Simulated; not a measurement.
# C₅H₉N₂+: a spread of methods and bases

Aim: run C₅H₉N₂+ under a spread of inputs, and see what each costs and gives.

The runs use an electronic-structure code, Gaussian basis; the settings change from run to run.

## Step 1: The relaxed structure

An earlier PBE0-D4 in a triple-zeta def2 set relaxation fixed the geometry.

SMILES `Cn1cc[n+](C)c1`, 16 atoms, charge 1, spin multiplicity 1.

Atoms are counted from 1 here; the program's logs count them from 0.

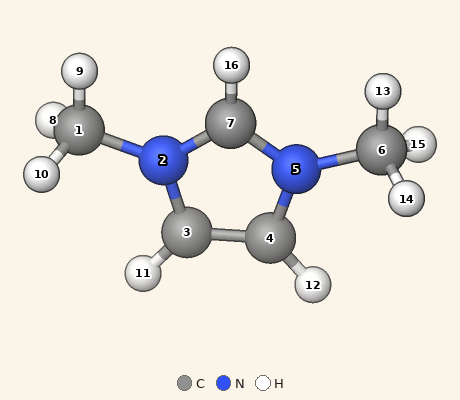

The structure; carbon grey, nitrogen blue, hydrogen white; atoms are numbered from 1 in the order of the file.

## Step 2: BLYP/cc-pVTZ

Options: multiplicity 3, high accuracy.

File in.yaml:

```yaml
crystal:
  periodic: [false, false, false]
  atoms:
    - {symbol: C, position_ang: [1.445364, -0.842567, 1.857874]}
    - {symbol: N, position_ang: [0.679132, -0.511333, 0.666080]}
    - {symbol: C, position_ang: [0.702714, -1.202323, -0.517885]}
    - {symbol: C, position_ang: [-0.146727, -0.570143, -1.364189]}
    - {symbol: N, position_ang: [-0.674340, 0.495958, -0.682389]}
    - {symbol: C, position_ang: [-1.636080, 1.450754, -1.212134]}
    - {symbol: C, position_ang: [-0.160020, 0.510042, 0.541602]}
    - {symbol: H, position_ang: [1.171775, -1.839204, 2.201902]}
    - {symbol: H, position_ang: [1.221378, -0.117762, 2.637286]}
    - {symbol: H, position_ang: [2.509610, -0.808904, 1.628198]}
    - {symbol: H, position_ang: [1.314797, -2.077201, -0.659792]}
    - {symbol: H, position_ang: [-0.415685, -0.789314, -2.383908]}
    - {symbol: H, position_ang: [-1.870433, 2.183147, -0.442934]}
    - {symbol: H, position_ang: [-1.208258, 1.958192, -2.075837]}
    - {symbol: H, position_ang: [-2.546520, 0.928108, -1.502711]}
    - {symbol: H, position_ang: [-0.386697, 1.232570, 1.308829]}
basis:
  gaussian: {orbitals: cc-pVTZ}
total_charge: 1
magnetization: {spin_polarized: true, initial_magnetization: 2}
hamiltonian: {xc: {name: BLYP}}
accuracy: high
output: {forces: true}
```

Launch:

```console
> dft run in.yaml --threads 4 --pin off --events-out ev --progress --plain --max-ram 11315MiB
```

The program printed, cut to the lines that bear on the results:

```text
Functional definition: BLYP
  name "BLYP"
  cite "Becke, Phys. Rev. A 38, 3098 (1988) doi:10.1103/PhysRevA.38.3098"
  cite "Lee, Yang & Parr, Phys. Rev. B 37, 785 (1988) doi:10.1103/PhysRevB.37.785"
[...]
6177 factors; integrals over basis functions are off by at most 5.7e-8 eV
[...]
mean field -8300.09998508 eV, -305.0230484418 hartree, gradient 3.1e-8 eV, S^2 2.004185; 7 other end points of the search recorded, 0 dependent functions left out
[...]
reference -8300.10005274 eV, -305.0230509282 hartree; 27, 25 occupied and 309, 311 virtual orbitals, 6177 factors
Total energy: -8300.10005274 eV, -305.0230509282 hartree
Atom 0 at     1.445364    -0.842567     1.857874 Å, force     0.010864    -0.026943    -0.022649 eV/Å
Atom 1 at     0.679132    -0.511333     0.666080 Å, force     4.151973    -5.175281     0.398762 eV/Å
Atom 2 at     0.702714    -1.202323    -0.517885 Å, force     1.717806    -0.911700     2.369401 eV/Å
Atom 3 at    -0.146727    -0.570143    -1.364189 Å, force    -2.018344     1.868839    -1.353049 eV/Å
Atom 4 at    -0.674340     0.495958    -0.682389 Å, force    -2.446056    -0.264878    -6.174657 eV/Å
Atom 5 at    -1.636080     1.450754    -1.212134 Å, force     0.004322    -0.022142    -0.029399 eV/Å
Atom 6 at    -0.160020     0.510042     0.541602 Å, force    -1.455429     4.641223     4.927775 eV/Å
Atom 7 at     1.171775    -1.839204     2.201902 Å, force     0.019635    -0.217723     0.210063 eV/Å
Atom 8 at     1.221378    -0.117762     2.637286 Å, force    -0.013768     0.077380     0.106853 eV/Å
Atom 9 at     2.509610    -0.808904     1.628198 Å, force     0.287743    -0.011032     0.095183 eV/Å
Atom 10 at     1.314797    -2.077201    -0.659792 Å, force     0.089460    -0.167475    -0.091922 eV/Å
Atom 11 at    -0.415685    -0.789314    -2.383908 Å, force    -0.006804    -0.095801    -0.187688 eV/Å
Atom 12 at    -1.870433     2.183147    -0.442934 Å, force    -0.041323     0.097919     0.079501 eV/Å
Atom 13 at    -1.208258     1.958192    -2.075837 Å, force    -0.019212     0.217355    -0.210580 eV/Å
Atom 14 at    -2.546520     0.928108    -1.502711 Å, force    -0.287271     0.010760    -0.095913 eV/Å
Atom 15 at    -0.386697     1.232570     1.308829 Å, force     0.006405    -0.020500    -0.021683 eV/Å
Dipole moment:     0.051702    -0.164937    -0.175112 e Å
```

It took 59 s on 4 threads of Intel Xeon Platinum 8259CL at 2.50GHz, shared host; peak memory 3.9 GiB.

Largest force 6.924 eV/Å, ⟨S²⟩ 2.004.

## Step 3: wB97M-V/def2-mTZVP

This run has unrestricted orbitals, high accuracy.

in.yaml: that of step 2 with these lines changed.

```diff
@@ -20,6 +20,6 @@
 basis:
-  gaussian: {orbitals: cc-pVTZ}
+  gaussian: {orbitals: def2-mTZVP}
 total_charge: 1
-magnetization: {spin_polarized: true, initial_magnetization: 2}
-hamiltonian: {xc: {name: BLYP}}
+magnetization: {spin_polarized: true, initial_magnetization: 0}
+hamiltonian: {xc: {name: wB97M-V}}
 accuracy: high
```

The command is unchanged.

The program printed, cut to the lines that bear on the results:

```text
Functional definition: wB97M-V
  name "wB97M-V"
  cite "Mardirossian & Head-Gordon, J. Chem. Phys. 144, 214110 (2016) doi:10.1063/1.4952647"
  cite "Becke, J. Chem. Phys. 107, 8554 (1997) doi:10.1063/1.475007"
  cite "Vydrov & Van Voorhis, J. Chem. Phys. 133, 244103 (2010) doi:10.1063/1.3521275"
  # Of w^i u^j: cxij and so on, Table III.
[...]
  gx(w, u) = 1 - cx + cx01*u + cx10*w
  gss(w, u) = css00 + css04*u^4 + css10*w + css20*w^2 + css43*w^4*u^3
  gos(w, u) = cos00 + cos10*w + (cos20 + cos21*u)*w^2 + (cos60 + cos61*u)*w^6
[...]
      + integral(e_c_pw_mod_opposite_spin*gos(b97_w_opposite, b97_u_opposite)) + vv10(b, c)
3466 factors; integrals over basis functions are off by at most 1.8e-8 eV
548 factors; integrals over basis functions are off by at most 1.7e-9 eV
[...]
Atom 6 at    -0.160020     0.510042     0.541602 Å, force    -0.049268     0.157376     0.167132 eV/Å
Atom 7 at     1.171775    -1.839204     2.201902 Å, force     0.022370     0.081598    -0.005312 eV/Å
Atom 8 at     1.221378    -0.117762     2.637286 Å, force     0.029282    -0.052395    -0.025952 eV/Å
Atom 9 at     2.509610    -0.808904     1.628198 Å, force    -0.076268     0.005802     0.036824 eV/Å
Atom 10 at     1.314797    -2.077201    -0.659792 Å, force    -0.022670     0.034061     0.007960 eV/Å
Atom 11 at    -0.415685    -0.789314    -2.383908 Å, force     0.008770     0.010686     0.039444 eV/Å
Atom 12 at    -1.870433     2.183147    -0.442934 Å, force    -0.004006    -0.027556    -0.059041 eV/Å
Atom 13 at    -1.208258     1.958192    -2.075837 Å, force    -0.041852    -0.019945     0.071164 eV/Å
Atom 14 at    -2.546520     0.928108    -1.502711 Å, force     0.056761     0.056044     0.028818 eV/Å
Atom 15 at    -0.386697     1.232570     1.308829 Å, force     0.007896    -0.024984    -0.026524 eV/Å
Dipole moment:    -0.035201     0.112194     0.119139 e Å
```

Run time: 64 s. Hardware: 4 threads of Intel Xeon Platinum 8259CL at 2.50GHz, shared host; peak memory 2.1 GiB.

Largest force 0.417 eV/Å, ⟨S²⟩ 0.000.

## Step 4: revPBE/6-31G

Set apart from the defaults: atoms shaken by 0.08 Å, D3(BJ) with three-body dispersion, the search for lower states set to off.

File in.yaml:

```yaml
crystal:
  periodic: [false, false, false]
  atoms:
    - {symbol: C, position_ang: [1.459655, -0.773308, 1.865037]}
    - {symbol: N, position_ang: [0.684704, -0.550872, 0.547640]}
    - {symbol: C, position_ang: [0.680804, -1.278741, -0.493569]}
    - {symbol: C, position_ang: [-0.112679, -0.516974, -1.259223]}
    - {symbol: N, position_ang: [-0.655368, 0.505803, -0.794798]}
    - {symbol: C, position_ang: [-1.655103, 1.416412, -1.153165]}
    - {symbol: C, position_ang: [-0.268717, 0.491524, 0.722172]}
    - {symbol: H, position_ang: [1.300969, -1.919884, 2.219221]}
    - {symbol: H, position_ang: [1.182002, -0.024085, 2.665366]}
    - {symbol: H, position_ang: [2.518934, -0.967481, 1.810262]}
    - {symbol: H, position_ang: [1.280272, -2.072545, -0.614174]}
    - {symbol: H, position_ang: [-0.495193, -0.909370, -2.409802]}
    - {symbol: H, position_ang: [-1.900638, 2.256189, -0.290800]}
    - {symbol: H, position_ang: [-1.105890, 2.015859, -2.106710]}
    - {symbol: H, position_ang: [-2.497864, 0.982700, -1.512816]}
    - {symbol: H, position_ang: [-0.490069, 1.184898, 1.431046]}
basis:
  gaussian: {orbitals: 6-31G}
total_charge: 1
hamiltonian: {xc: {name: revPBE}, dispersion: d3bjatm}
scf: {lower_state_search: off}
output: {forces: true}
```

Same command.

The program printed, cut to the lines that bear on the results:

```text
Functional definition: revPBE
  name "revPBE"
  cite "Zhang & Yang, Phys. Rev. Lett. 80, 890 (1998) doi:10.1103/PhysRevLett.80.890"
  cite "Perdew, Burke & Ernzerhof, Phys. Rev. Lett. 77, 3865 (1996) doi:10.1103/PhysRevLett.77.3865"
[...]
1187 factors; integrals over basis functions are off by at most 2.0e-4 eV
[...]
mean field -8296.44404953 eV, -304.8886952885 hartree, gradient 5.1e-6 eV, S^2 0.000000; 0 other end points of the search recorded, 0 dependent functions left out
[...]
reference -8296.44408320 eV, -304.8886965258 hartree; 26, 26 occupied and 55, 55 virtual orbitals, 1187 factors
Total energy: -8297.37081009 eV, -304.9227531107 hartree
Atom 0 at     1.459655    -0.773308     1.865037 Å, force    -0.964862    -3.450142     1.024088 eV/Å
Atom 1 at     0.684704    -0.550872     0.547640 Å, force     0.784044     4.149927    12.465970 eV/Å
[...]
Atom 8 at     1.182002    -0.024085     2.665366 Å, force     0.235020    -0.852902    -0.966102 eV/Å
Atom 9 at     2.518934    -0.967481     1.810262 Å, force     1.136412     1.358330    -1.019097 eV/Å
Atom 10 at     1.280272    -2.072545    -0.614174 Å, force     1.990581    -2.995827    -0.845591 eV/Å
Atom 11 at    -0.495193    -0.909370    -2.409802 Å, force     1.293518     1.282638     3.075587 eV/Å
Atom 12 at    -1.900638     2.256189    -0.290800 Å, force     0.728188    -2.262478    -2.126320 eV/Å
Atom 13 at    -1.105890     2.015859    -2.106710 Å, force    -1.859016    -0.888262     2.191944 eV/Å
Atom 14 at    -2.497864     0.982700    -1.512816 Å, force    -3.113731    -1.524766    -1.105701 eV/Å
Atom 15 at    -0.490069     1.184898     1.431046 Å, force    -0.261318     2.019263     2.155339 eV/Å
Dipole moment:     0.010180     0.001046     0.143198 e Å
Checks for a lower state left out: stability, starts, cluster_reference, orbital_swaps, neighbouring_geometries, increment
```

Run time: 1.4 s. Hardware: 4 threads of Intel Xeon Platinum 8259CL at 2.50GHz, shared host.

Largest force 14.016 eV/Å.

[end of part 1 of 2]
